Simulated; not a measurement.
# The ZnS/CdS superlattice along [001]: levels across the interface, part 3 of 3

Wanted: how the levels line up in the ZnS/CdS superlattice along [001]. Spin–orbit coupling is left out of the bands throughout.

DFT, LDA, plane-wave PAW, scalar-relativistic; PAW set soft_1.

So far, gap on the k-mesh (eV): step 3 (bands by layer) 1.24.

### Step 4. An end member: ZnS

System of this step: ZnS. Symmetry: F-43m, No. 216, cubic system. The conventional cell has a = 5.404 Å, b = 5.404 Å, c = 5.404 Å, α = 90.00°, β = 90.00°, γ = 90.00°. Zn has 4 S at 2.34 Å nearest. Nearest to S lie 4 Zn at 2.34 Å. Farther neighbours and most contacts between anions are not listed.

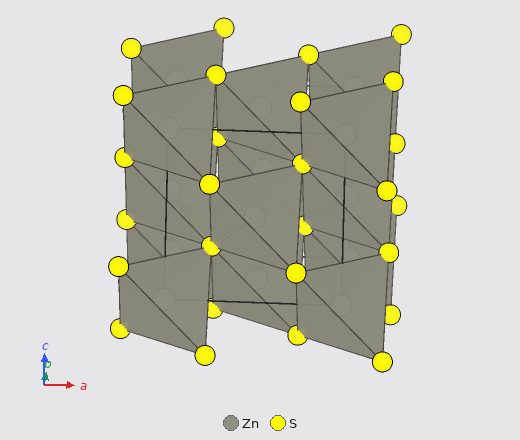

The cell of this step (zinc grey, sulfur yellow). Some periodic images of atoms are drawn too.

The pure end member fixes one end of the scale.

input.yaml

```yaml
crystal:
  lattice:
    - [3.8212050455, 0.0, 0.0]
    - [0.0, 3.8212050455, 0.0]
    - [0.0, 0.0, 5.404]
  atoms:
    - { symbol: Zn, position: [0.0, 0.0, 0.0] }
    - { symbol: S, position: [0.5, 0.0, 0.25] }
    - { symbol: Zn, position: [0.5, 0.5, 0.5] }
    - { symbol: S, position: [0.0, 0.5, 0.75] }
kpoints:
  mp_grid: { grid: [8, 8, 6] }
scf:
  occupations: { method: fermi_dirac, width: 0.02 }
  n_extra_bands: 8
hamiltonian:
  xc: lda
  pseudopotentials: { kind: paw, paw: { folder: soft_1 }, xc_functional: pbe }
output:
  forces: true
  stress: true
  write_potential: true
  volumetric_format: []
  dos:
    projected: true
    de: 0.05
    e_range: [-30, 12]
    nscf_kmesh: { grid: [12, 12, 8] }
```

Run with:

```bash
> dft run input.yaml --threads 4 --pin off --max-ram 11264MiB --backend cpu --events-out ev --progress --plain --runs-dir out
```

Numbers of over 12 decimals in the logs are rounded to 6 here.

What it wrote:

```text
[...]
Crystal: 4 atoms, lattice volume = 78.907 Å³
Basis set: ecut = 420 eV, 1523 PW (Γ)
Bands: 26, of which v1, the nominal top of the filled ones, is band 18 counted from 1 (17 counted from 0)
Symmetry: 16 space group operations
[...]
k-points: 60 of 384 (time reversal used)
[...]
SCF iter   1: F=—  HF=-8235.019552 eV  |F-HF|=—  |Δ(HF+E_count)|=         —  Δρ=3.81e-2  dr2=6.72e-1  ethr=3.10e-3  ⟨swp⟩=7.5  Hψ=9066  notcnv=0
[...]
SCF iter   8: F=-8234.815799 eV  HF=-8234.815799 eV  |F-HF|=1.57e-9  |Δ(HF+E_count)|=   6.97e-7  Δρ=1.18e-5  dr2=5.56e-8  ethr=2.78e-10  ⟨swp⟩=15.3  Hψ=13181  notcnv=0
SCF 1 converged in 8 iterations: F = -8234.815799 eV  dr2 = 5.56e-8
[...]
SCF converged after 8 iterations
Free energy (F): -8234.815799 eV
[...]
Internal energy: -8234.815799 eV  (E = F + TS)
E sigma→0 (E₀):  -8234.815799 eV
Fermi energy:    6.428998 eV
[...]
--- Stress (GPa, compression-positive) ---
       -4.553339       0.000000      -0.000000
        0.000000      -4.553339       0.000000
        0.000000       0.000000      -4.557616
  P = ⅓ Tr σ = -4.5548 GPa (-45.548 kbar)
--- Band table (eV; the first three rows and the last of 60) ---
  k-point 0: bands = [... 14 lower, 3.2410, 5.4904, 5.4905, 5.4905, 7.3432, 8.6764, 9.3714, 11.7093, ... 4 higher]
  k-point 1: bands = [... 14 lower, 3.3669, 4.8673, 5.2919, 5.2919, 8.0255, 8.8101, 9.4967, 11.3403, ... 4 higher]
  k-point 2: bands = [... 14 lower, 3.7195, 3.8480, 4.8069, 4.8069, 9.1160, 9.1968, 9.7873, 10.5780, ... 4 higher]
  k-point 59: bands = [... 14 lower, 2.6876, 2.6876, 2.7181, 2.7181, 11.0094, 11.0094, 11.3752, 11.3752, ... 4 higher]
```

It took 5.4 s on 4 threads of Intel Xeon Platinum 8488C (Sapphire Rapids), shared host; peak memory 0.48 GiB.

This step gave:

- free energy: -8234.8158 eV
- Fermi energy: 6.429 eV
- symmetry operations: 16
- pressure: -4.555 GPa
- gap on the k-mesh: 1.853 eV
- share of occupied states in no projected shell: 0.0111 of the occupied states in the window

The planar mean, electrostatic potential oscillates, so the rows of the table below give means over windows of 1.35 Å about each position, cut where the curve ends. Its maxima inside the range that stand out by 2 % of the span (Å: eV): 0.7: -1.81, 2.0: -1.81, 3.4: -1.81, 4.7: -1.81. Its minima: 1.4: -3.08, 2.7: -5.13, 4.1: -3.08.

From the valence-band maximum. The planar mean, electrostatic potential by z; means over each step:

```tsv
z (Å)	planar mean, electrostatic potential (eV)
0.68	-3.02
2.03	-3.02
3.38	-3.03
4.73	-2.80
```

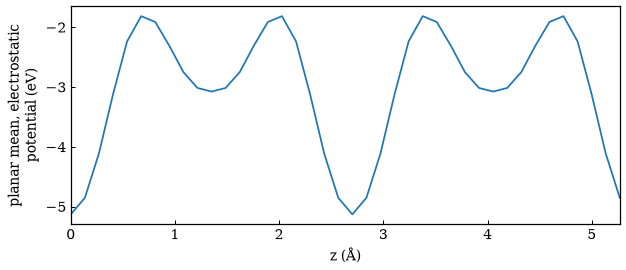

Planar mean, electrostatic potential against z.

Recipe: projected DOS times atomic cross section and asymmetry factor (unpolarised light, 45° from the beam), occupied states only, Fermi edge at 300 K, a Lorentzian width of 0.2 eV growing by 0.03 eV per eV of binding energy, and a resolution of 0.2 eV. Curves are cut 10 eV under the photon energy, above any shell that the free atom's threshold puts out of reach, or at the lower edge of the window: 11 eV at 21.2 eV, 14.6 eV at 100 eV, 14.6 eV at 1486.7 eV, 14.6 eV at 5950 eV and 14.6 eV at 9251.7 eV. Matrix elements of the solid and inelastic losses aren't modelled, nor non-dipole terms, which matter above 3 keV.

Share of each shell in the spectrum's area (%), by photon energy:

```tsv
shell	21.2 eV	100 eV	1486.7 eV	5950 eV	9251.7 eV
Zn 4s	0.1	0.2	1.8	10.1	15.2
Zn 3d	47.2	90.9	77.8	41.4	27.5
S 3s	0.0	2.0	11.0	38.1	48.4
S 3p	52.5	6.9	9.3	10.0	8.6
```

### Step 5. An end member: CdS

System of this step: CdS. It takes space group I-4m2 (No. 119, tetragonal). Conventional cell: a = 3.821 Å, b = 3.821 Å, c = 6.305 Å, α = 90.00°, β = 90.00°, γ = 90.00°. Nearest to Cd lie 4 S at 2.48 Å. Nearest to S lie 4 Cd at 2.48 Å. Farther neighbours and most contacts between anions are not listed.

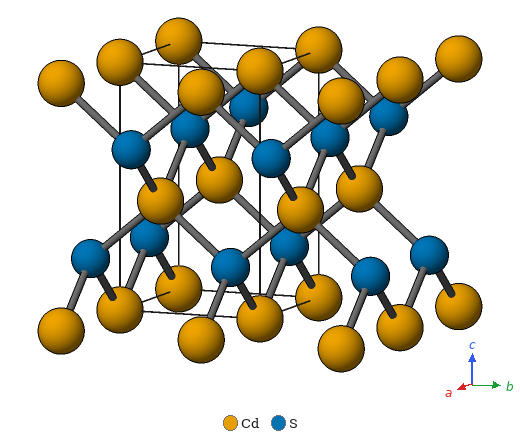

The cell of this step (cadmium orange, sulfur blue). 2×2×1 cells are drawn. Some periodic images of atoms are drawn too.

The pure end member fixes one end of the scale.

input.yaml, the sections that differ from step 4:

```yaml
crystal:
  lattice:
    - [3.8212050455, 0.0, 0.0]
    - [0.0, 3.8212050455, 0.0]
    - [0.0, 0.0, 6.3049]
  atoms:
    - { symbol: Cd, position: [0.0, 0.0, 0.0] }
    - { symbol: S, position: [0.5, 0.0, 0.25] }
    - { symbol: Cd, position: [0.5, 0.5, 0.5] }
    - { symbol: S, position: [0.0, 0.5, 0.75] }
# kpoints, scf, hamiltonian, output: as in step 4
```

What it wrote:

```text
[...]
Crystal: 4 atoms, lattice volume = 92.062 Å³
Basis set: ecut = 420 eV, 1813 PW (Γ)
Bands: 34, of which v1, the nominal top of the filled ones, is band 26 counted from 1 (25 counted from 0)
Symmetry: 16 space group operations
[...]
k-points: 60 of 384 (time reversal used)
[...]
SCF iter   1: F=—  HF=-17977.411172 eV  |F-HF|=—  |Δ(HF+E_count)|=         —  Δρ=2.38e-2  dr2=4.71e-1  ethr=3.10e-3  ⟨swp⟩=7.3  Hψ=9308  notcnv=0
[...]
SCF iter   8: F=-17977.271410 eV  HF=-17977.271410 eV  |F-HF|=6.15e-10  |Δ(HF+E_count)|=   9.79e-9  Δρ=1.15e-6  dr2=1.65e-9  ethr=9.91e-11  ⟨swp⟩=6.5  Hψ=11926  notcnv=0
SCF 1 converged in 8 iterations: F = -17977.271410 eV  dr2 = 1.65e-9
[...]
SCF converged after 8 iterations
Free energy (F): -17977.271410 eV
[...]
Internal energy: -17977.271410 eV  (E = F + TS)
E sigma→0 (E₀):  -17977.271410 eV
Fermi energy:    8.301897 eV
[...]
--- Stress (GPa, compression-positive) ---
        3.148860       0.000000       0.000000
        0.000000       3.148860      -0.000000
        0.000000      -0.000000      -0.972845
  P = ⅓ Tr σ = 1.7750 GPa (17.750 kbar)
--- Band table (eV; the first three rows and the last of 60) ---
  k-point 0: bands = [... 22 lower, 6.0512, 7.2380, 7.9085, 7.9085, 8.6738, 11.4590, 12.8239, 14.1345, ... 4 higher]
  k-point 1: bands = [... 22 lower, 6.1566, 6.6478, 7.7520, 7.7520, 9.2647, 11.4836, 12.8129, 13.8832, ... 4 higher]
  k-point 2: bands = [... 22 lower, 6.4530, 6.4530, 7.3601, 7.3601, 10.2168, 11.4564, 12.7804, 13.3617, ... 4 higher]
  k-point 59: bands = [... 22 lower, 5.1326, 5.1326, 5.2056, 5.2056, 12.5701, 12.5701, 12.7121, 12.7121, ... 4 higher]
```

Run time: 8 s. Hardware: 4 threads; peak memory 0.55 GiB.

Numbers from this step:

- free energy: -17977.2714 eV
- Fermi energy: 8.302 eV
- pressure: 1.775 GPa
- gap on the k-mesh: 0.7653 eV
- share of occupied states in no projected shell: 0.0116 of the occupied states in the window

From the valence-band maximum. Planar mean, electrostatic potential against z:

```tsv
z (Å)	planar mean, electrostatic potential (eV)
0.00	-3.57
0.42	-2.32
0.70	-1.09
1.12	-1.89
1.40	-2.88
1.82	-2.75
2.24	-0.957
2.52	-1.35
2.94	-3.20
3.22	-3.52
3.64	-1.99
3.92	-0.920
4.34	-2.25
4.76	-2.99
5.04	-2.55
5.46	-0.87
5.74	-1.66
6.16	-3.40
```

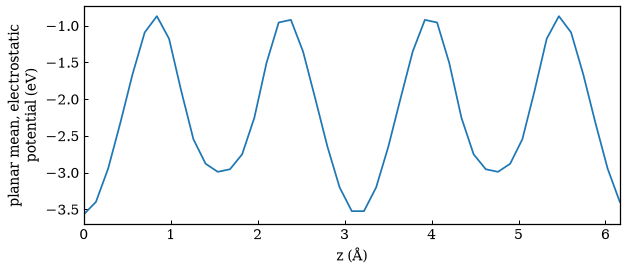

Planar mean, electrostatic potential, plotted against z.

Recipe: projected DOS times atomic cross section and asymmetry factor (unpolarised light, 45° from the beam), occupied states only, Fermi edge at 77 K, a Lorentzian width of 0.2 eV growing by 0.08 eV per eV of binding energy, and a resolution of 0.1 eV. Curves are cut 10 eV under the photon energy, above any shell that the free atom's threshold puts out of reach, or at the lower edge of the window: 11.2 eV at 21.2 eV, 14.5 eV at 150 eV, 14.5 eV at 1486.7 eV and 14.5 eV at 8047.8 eV. Matrix elements of the solid and inelastic losses aren't modelled, nor non-dipole terms, which matter above 3 keV.

Share of each shell in the spectrum's area (%), by photon energy:

```tsv
shell	21.2 eV	150 eV	1486.7 eV	8047.8 eV
Cd 5s	0.0	0.9	0.9	6.2
Cd 4d	68.9	50.3	88.7	74.3
S 3s	0.0	11.6	5.6	15.9
S 3p	30.9	37.0	4.7	3.2
```

Cross sections used, in Mb an electron:

```tsv
shell	21.2 eV	150 eV	1486.7 eV	8047.8 eV
Cd 5s	0.0084	0.012	3.6e-4	1.4e-5
Cd 4d	0.96	0.037	0.0026	1.1e-5
S 3s	-	0.067	9.8e-4	1.5e-5
S 3p	1.1	0.071	2.5e-4	8.4e-7
```

### Step 6. Outcome

**Reading.** No offset is given: the bulk runs kept a spacing along [001] that differs by 4.5 % from that of the relaxed layers, so they aren't the layers' strain state. A full set of core levels wasn't obtained in this session. At 21.2 eV the valence spectrum has its highest listed peaks within 10.8 eV at 1.7 eV (S 3p), 4.8 eV (S 3p), 6.6 eV (Zn 3d) and 7.7 eV (Cd 4d). At 1486.7 eV the valence spectrum has its highest listed peaks within 13 eV at 6.6 eV (Zn 3d) and 7.7 eV (Cd 4d). The shell named is the one with most of the intensity, cross sections included, not always the one with most states there. In the main run, from 1486.7 eV towards hard X-rays the S 3s share grows by 21 points, as its cross section falls more slowly with photon energy than those of the shells it gains on. Semilocal functionals put filled localised shells such as Zn 3d too near the top of the filled states. Spin–orbit coupling is left out, which matters for the heavy atoms here.

[Logs are printed without paths, hosts, clocks, repeated set-up lines and the standing remarks that a program may print on its own settings, such as how far it seeks lower states.]

[Hosts, paths, dates, database ids (printed as entryN), source tags and the programs' standing remarks are cut or masked in the printed files.]

[Maps of the electrostatic potential energy from the program leave out the sawtooth potential of an applied field or a dipole correction, so their vacuum need not be flat; work functions include it.]
